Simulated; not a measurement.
**C₃H₄N₂: a spread of methods and bases**

Aim: run C₃H₄N₂ under a spread of inputs, and see what each costs and gives.

Program: an electronic-structure code, Gaussian basis. Level of theory: the settings change from run to run. These are calculated values, not measurements.

### 1 The relaxed structure

The geometry comes from an earlier relaxation with PBE0-D4 in a triple-zeta def2 set; it is a stationary point, not always the lowest conformer.

9 atoms, charge 0, spin multiplicity 1.

Atoms are counted from 1 here; the program's logs count them from 0.

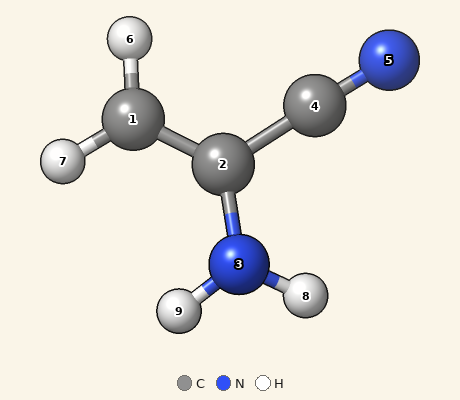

The geometry (carbon grey, nitrogen blue, hydrogen white); atoms are numbered from 1 in the order of the file.

### 2 MP2/def2-mTZVP

The input, in.yaml:

```yaml
crystal:
  periodic: [false, false, false]
  atoms:
    - {symbol: C, position_ang: [0.707689, 1.086864, -0.244584]}
    - {symbol: C, position_ang: [-0.023189, -0.021399, -0.080194]}
    - {symbol: N, position_ang: [0.320532, -1.131281, 0.671044]}
    - {symbol: C, position_ang: [-1.269557, -0.148259, -0.781036]}
    - {symbol: N, position_ang: [-2.280636, -0.263748, -1.318531]}
    - {symbol: H, position_ang: [0.376352, 1.863718, -0.916504]}
    - {symbol: H, position_ang: [1.648931, 1.219054, 0.274597]}
    - {symbol: H, position_ang: [-0.448215, -1.669121, 1.036080]}
    - {symbol: H, position_ang: [1.056494, -0.982128, 1.342029]}
basis:
  gaussian: {orbitals: def2-mTZVP}
hamiltonian: {xc: {name: HF}}
correlation: {method: mp2}
output: {forces: true}
```

The run is started by

```
> dft run in.yaml --threads 2 --pin off --events-out ev --progress --plain --max-ram 4352MiB
```

Log:

```text
Functional definition: HF
  name "HF"
  cite "Fock, Z. Phys. 61, 126 (1930) doi:10.1007/BF01340294"
  parent pbe
  exchange = exact_x
  correlation = 0
980 factors; integrals over basis functions are off by at most 1.0e-3 eV
mean field evaluation 1: about -6114.8703 eV, gradient 3.9e1 eV
mean field evaluation 2: about -6114.8806 eV, gradient 3.9e1 eV
mean field evaluation 4: about -6118.6233 eV, gradient 6.5e0 eV
mean field evaluation 8: about -6118.7428 eV, gradient 4.1e-1 eV
mean field -6118.74363040 eV, -224.8596809838 hartree, gradient 3.2e-6 eV, S^2 0.000000; 0 other end points of the search recorded, 0 dependent functions left out; unrestricted orbitals would lower it
mean field evaluation 16: about -6118.7588 eV, gradient 1.8e-1 eV
5 core orbitals not correlated: weight in the atoms' cores, before any rotation towards them, 1.000 or more for the frozen orbitals, at most 0.000 for the correlated occupied ones
reference -6118.74363040 eV, -224.8596809838 hartree; 13, 13 occupied and 89, 89 virtual orbitals, 980 factors
second order -19.77533229 eV of doubles, -0.00000000 eV of singles
the calculation of the forces begins
Total energy: -6138.51896269 eV, -225.5864110412 hartree
Atom 0 at     0.707689     1.086864    -0.244584 Å, force     0.249397     0.334478    -0.072102 eV/Å
Atom 1 at    -0.023189    -0.021399    -0.080194 Å, force    -0.302608     0.149630     0.010256 eV/Å
Atom 2 at     0.320532    -1.131281     0.671044 Å, force     0.204733    -0.405606    -0.169261 eV/Å
Atom 3 at    -1.269557    -0.148259    -0.781036 Å, force     2.334691     0.220686     1.182487 eV/Å
Atom 4 at    -2.280636    -0.263748    -1.318531 Å, force    -2.449683    -0.270489    -1.297830 eV/Å
Atom 5 at     0.376352     1.863718    -0.916504 Å, force     0.045705    -0.016975     0.026644 eV/Å
Atom 6 at     1.648931     1.219054     0.274597 Å, force    -0.044212     0.004298    -0.034862 eV/Å
Atom 7 at    -0.448215    -1.669121     1.036080 Å, force    -0.161283    -0.067522     0.152141 eV/Å
Atom 8 at     1.056494    -0.982128     1.342029 Å, force     0.123260     0.051500     0.202527 eV/Å
Dipole moment:     0.571230     0.006136     0.620280 e Å
```

It took 2 s on 2 threads of Arm Neoverse V2, shared host; peak memory 0.44 GiB.

Largest force 2.785 eV/Å, dipole 4.05 D.

### 3 BHLYP/6-31G*

Set apart from the defaults: multiplicity 3, atoms shaken by 0.08 Å, density fitting with cc-pVTZ-jkfit, finite nuclei.

The input, in.yaml:

```yaml
crystal:
  periodic: [false, false, false]
  atoms:
    - {symbol: C, position_ang: [0.684186, 1.109260, -0.134791]}
    - {symbol: C, position_ang: [-0.166174, -0.011750, -0.145659]}
    - {symbol: N, position_ang: [0.269194, -1.290220, 0.607299]}
    - {symbol: C, position_ang: [-1.184992, -0.026003, -0.865357]}
    - {symbol: N, position_ang: [-2.231838, -0.120422, -1.237367]}
    - {symbol: H, position_ang: [0.365957, 1.874795, -0.912996]}
    - {symbol: H, position_ang: [1.639563, 1.156606, 0.404894]}
    - {symbol: H, position_ang: [-0.423482, -1.694457, 1.121356]}
    - {symbol: H, position_ang: [1.043721, -0.944398, 1.423702]}
basis:
  gaussian: {orbitals: "6-31G*", fitting: {mean_field: cc-pVTZ-jkfit}, nuclear_model: gaussian}
magnetization: {spin_polarized: true, initial_magnetization: 2}
hamiltonian: {xc: {name: BHLYP}}
```

Same command.

Log:

```text
Functional definition: BHLYP
  name "BHLYP"
  cite "Becke, J. Chem. Phys. 98, 1372 (1993) doi:10.1063/1.464304"
  cite "Becke, Phys. Rev. A 38, 3098 (1988) doi:10.1103/PhysRevA.38.3098"
  cite "Lee, Yang & Parr, Phys. Rev. B 37, 785 (1988) doi:10.1103/PhysRevB.37.785"
  parameter a = 0.5
  exchange = (1 - a)*b88_x + a*exact_x
  correlation = lyp_c
515 factors; integrals over basis functions are off by at most 1.7e-1 eV
mean field evaluation 1: about -6141.3532 eV, gradient 3.0e1 eV
mean field evaluation 2: about -6141.5388 eV, gradient 3.2e1 eV
mean field evaluation 4: about -6146.0811 eV, gradient 2.2e0 eV
mean field evaluation 8: about -6146.1406 eV, gradient 1.7e-1 eV
mean field evaluation 16: about -6146.1418 eV, gradient 1.2e-3 eV
mean field -6146.14184903 eV, -225.8665469474 hartree, gradient 3.8e-5 eV, S^2 2.028990; 0 other end points of the search recorded, 0 dependent functions left out
reference -6146.14198274 eV, -225.8665518610 hartree; 19, 17 occupied and 64, 66 virtual orbitals, 515 factors
Total energy: -6146.14198274 eV, -225.8665518610 hartree
```

Wall time 1.6 s (2 threads of Arm Neoverse V2, shared host); peak memory 0.44 GiB.

⟨S²⟩ 2.029.

### 4 r2SCAN0/ANO-RCC-VTZP

Set apart from the defaults: unrestricted orbitals, finite nuclei, the search for lower states set to full.

The input, in.yaml:

```yaml
crystal:
  periodic: [false, false, false]
  atoms:
    - {symbol: C, position_ang: [0.707689, 1.086864, -0.244584]}
    - {symbol: C, position_ang: [-0.023189, -0.021399, -0.080194]}
    - {symbol: N, position_ang: [0.320532, -1.131281, 0.671044]}
    - {symbol: C, position_ang: [-1.269557, -0.148259, -0.781036]}
    - {symbol: N, position_ang: [-2.280636, -0.263748, -1.318531]}
    - {symbol: H, position_ang: [0.376352, 1.863718, -0.916504]}
    - {symbol: H, position_ang: [1.648931, 1.219054, 0.274597]}
    - {symbol: H, position_ang: [-0.448215, -1.669121, 1.036080]}
    - {symbol: H, position_ang: [1.056494, -0.982128, 1.342029]}
basis:
  gaussian: {orbitals: ANO-RCC-VTZP, nuclear_model: gaussian}
magnetization: {spin_polarized: true, initial_magnetization: 0}
hamiltonian: {xc: {name: r2SCAN0}}
scf: {lower_state_search: full}
output: {forces: true}
```

The command is unchanged.

Log:

```text
Functional definition: r2SCAN0
  name "r2SCAN0"
  cite "Bursch, Neugebauer, Ehlert & Grimme, J. Chem. Phys. 156, 134105 (2022) doi:10.1063/5.0086040"
  cite "Furness, Kaplan, Ning, Perdew & Sun, J. Phys. Chem. Lett. 11, 8208 (2020) doi:10.1021/acs.jpclett.0c02405"
  cite "Furness, Kaplan, Ning, Perdew & Sun, J. Phys. Chem. Lett. 11, 9248 (2020) doi:10.1021/acs.jpclett.0c03077"
  parent r2scan
  parameter a = 0.25
  parameter k0 = 0.174
  parameter k1 = 0.065
  parameter a1 = 4.9479
  exchange = (1 - a)*r2scan_x(k0 = k0, k1 = k1, a1 = a1) + a*exact_x
  correlation = r2scan_c
1355 factors; their error is unknown
mean field evaluation 1: about -6148.8967 eV, gradient 4.2e1 eV
mean field evaluation 2: about -6147.1804 eV, gradient 4.7e1 eV
mean field evaluation 4: about -6155.8768 eV, gradient 2.9e0 eV
mean field evaluation 8: about -6155.9152 eV, gradient 8.5e-2 eV
mean field evaluation 16: about -6155.8978 eV, gradient 1.1e-4 eV
mean field -6155.89782256 eV, -226.2250723617 hartree, gradient 2.4e-5 eV, S^2 0.000000; 1 other end points of the search recorded, 0 dependent functions left out
the calculation of the forces begins
reference -6155.89783712 eV, -226.2250728967 hartree; 18, 18 occupied and 188, 188 virtual orbitals, 1355 factors
Total energy: -6155.89783712 eV, -226.2250728967 hartree
Relativity: scalar
Atom 0 at     0.707689     1.086864    -0.244584 Å, force    -0.047692    -0.078602     0.000939 eV/Å
Atom 1 at    -0.023189    -0.021399    -0.080194 Å, force     0.091189     0.163080    -0.017881 eV/Å
Atom 2 at     0.320532    -1.131281     0.671044 Å, force    -0.025688    -0.011181     0.153994 eV/Å
Atom 3 at    -1.269557    -0.148259    -0.781036 Å, force    -0.483249    -0.059342    -0.256046 eV/Å
Atom 4 at    -2.280636    -0.263748    -1.318531 Å, force     0.601994     0.067813     0.321598 eV/Å
Atom 5 at     0.376352     1.863718    -0.916504 Å, force     0.044766    -0.155288     0.125089 eV/Å
Atom 6 at     1.648931     1.219054     0.274597 Å, force    -0.174652    -0.044783    -0.086794 eV/Å
Atom 7 at    -0.448215    -1.669121     1.036080 Å, force     0.184809     0.140982    -0.082950 eV/Å
Atom 8 at     1.056494    -0.982128     1.342029 Å, force    -0.191476    -0.022679    -0.157949 eV/Å
Dipole moment:     0.622683    -0.013194     0.626389 e Å
```

Wall time 22 s (2 threads of Arm Neoverse V2, shared host); peak memory 0.75 GiB.

Largest force 0.686 eV/Å, dipole 4.24 D, ⟨S²⟩ 0.000.

### 5 revPBE/cc-pVTZ

Options: charge +1, multiplicity 2, a grid of angular degree 11.

in.yaml, as its differences from that of step 4:

```diff
@@ -13,6 +13,6 @@
 basis:
-  gaussian: {orbitals: ANO-RCC-VTZP, nuclear_model: gaussian}
-magnetization: {spin_polarized: true, initial_magnetization: 0}
-hamiltonian: {xc: {name: r2SCAN0}}
-scf: {lower_state_search: full}
+  gaussian: {orbitals: cc-pVTZ, final_grid: {core_spheres: 5, valence_spheres: 4, degree: 11}}
+total_charge: 1
+magnetization: {spin_polarized: true, initial_magnetization: 1}
+hamiltonian: {xc: {name: revPBE}}
 output: {forces: true}
```

Launched as before.

Log:

```text
Functional definition: revPBE
  name "revPBE"
  cite "Zhang & Yang, Phys. Rev. Lett. 80, 890 (1998) doi:10.1103/PhysRevLett.80.890"
  cite "Perdew, Burke & Ernzerhof, Phys. Rev. Lett. 77, 3865 (1996) doi:10.1103/PhysRevLett.77.3865"
  parameter kappa = 1.245
  parameter beta = 0.06672455060314922
  exchange = pbe_x(kappa = kappa, mu = beta*pi^2/3)
  correlation = pbe_c(beta = beta)
1082 factors; their error is unknown
mean field evaluation 1: about -6133.9836 eV, gradient 5.5e1 eV
mean field evaluation 2: about -6110.2073 eV, gradient 7.8e1 eV
mean field evaluation 4: about -6145.1468 eV, gradient 1.5e1 eV
mean field evaluation 8: about -6146.6084 eV, gradient 7.6e-1 eV
mean field evaluation 16: about -6146.5889 eV, gradient 1.3e-2 eV
mean field evaluation 32: about -6145.5437 eV, gradient 4.0e0 eV
mean field -6146.58889522 eV, -225.8829755917 hartree, gradient 1.3e-5 eV, S^2 0.757109; 2 other end points of the search recorded, 0 dependent functions left out
the calculation of the forces begins
reference -6146.58894597 eV, -225.8829774568 hartree; 18, 17 occupied and 188, 189 virtual orbitals, 1082 factors
Total energy: -6146.58894597 eV, -225.8829774568 hartree
Atom 0 at     0.707689     1.086864    -0.244584 Å, force     2.082798     2.071557    -0.071856 eV/Å
Atom 1 at    -0.023189    -0.021399    -0.080194 Å, force    -2.200203    -3.799398     0.251336 eV/Å
Atom 2 at     0.320532    -1.131281     0.671044 Å, force    -0.337669     2.355954    -0.359023 eV/Å
Atom 3 at    -1.269557    -0.148259    -0.781036 Å, force     1.777915     0.201167     1.006653 eV/Å
Atom 4 at    -2.280636    -0.263748    -1.318531 Å, force    -1.961979    -0.223459    -1.083772 eV/Å
Atom 5 at     0.376352     1.863718    -0.916504 Å, force    -0.126918     0.407689    -0.206928 eV/Å
Atom 6 at     1.648931     1.219054     0.274597 Å, force     0.345401     0.129670     0.122817 eV/Å
Atom 7 at    -0.448215    -1.669121     1.036080 Å, force    -0.437295    -0.860946    -0.027676 eV/Å
Atom 8 at     1.056494    -0.982128     1.342029 Å, force     0.857949    -0.282234     0.368449 eV/Å
Dipole moment:     0.970792     0.069230     0.762672 e Å
```

Wall time 3.5 s (2 threads of Arm Neoverse V2, shared host); peak memory 0.44 GiB.

Largest force 4.398 eV/Å, ⟨S²⟩ 0.757.

### 6 PBEsol/def2-TZVPP

Set apart from the defaults: coordinates scaled by 0.96, D3(BJ) with three-body dispersion, high accuracy.

The input, in.yaml:

```yaml
crystal:
  periodic: [false, false, false]
  atoms:
    - {symbol: C, position_ang: [0.679381, 1.043390, -0.234801]}
    - {symbol: C, position_ang: [-0.022261, -0.020543, -0.076986]}
    - {symbol: N, position_ang: [0.307710, -1.086030, 0.644202]}
    - {symbol: C, position_ang: [-1.218775, -0.142328, -0.749795]}
    - {symbol: N, position_ang: [-2.189410, -0.253198, -1.265790]}
    - {symbol: H, position_ang: [0.361298, 1.789169, -0.879844]}
    - {symbol: H, position_ang: [1.582974, 1.170291, 0.263613]}
    - {symbol: H, position_ang: [-0.430287, -1.602356, 0.994637]}
    - {symbol: H, position_ang: [1.014234, -0.942843, 1.288348]}
basis:
  gaussian: {orbitals: def2-TZVPP}
hamiltonian: {xc: {name: PBEsol}, dispersion: d3bjatm}
accuracy: high
```

Same command.

Log:

```text
Functional definition: PBEsol
  name "PBEsol"
  cite "Perdew et al., Phys. Rev. Lett. 100, 136406 (2008) doi:10.1103/PhysRevLett.100.136406"
  cite "Perdew, Burke & Ernzerhof, Phys. Rev. Lett. 77, 3865 (1996) doi:10.1103/PhysRevLett.77.3865"
  parent pbesol
  exchange = pbesol_x
  correlation = pbesol_c
3652 factors; integrals over basis functions are off by at most 5.6e-9 eV
mean field evaluation 1: about -6110.3342 eV, gradient 8.3e1 eV
mean field evaluation 2: about -6098.1015 eV, gradient 1.1e2 eV
mean field evaluation 4: about -6123.7157 eV, gradient 1.6e1 eV
mean field evaluation 8: about -6124.2840 eV, gradient 7.4e-1 eV
mean field evaluation 16: about -6124.2853 eV, gradient 8.3e-5 eV
mean field -6124.28534138 eV, -225.0633351059 hartree, gradient 6.4e-8 eV, S^2 0.000000; 0 other end points of the search recorded, 0 dependent functions left out
reference -6124.28534481 eV, -225.0633352320 hartree; 18, 18 occupied and 193, 193 virtual orbitals, 3652 factors
Total energy: -6124.35045949 eV, -225.0657281523 hartree
```

Run time: 13 s. Hardware: 2 threads of Arm Neoverse V2, shared host; peak memory 1 GiB.

(Part 1 of 2 ends here.)
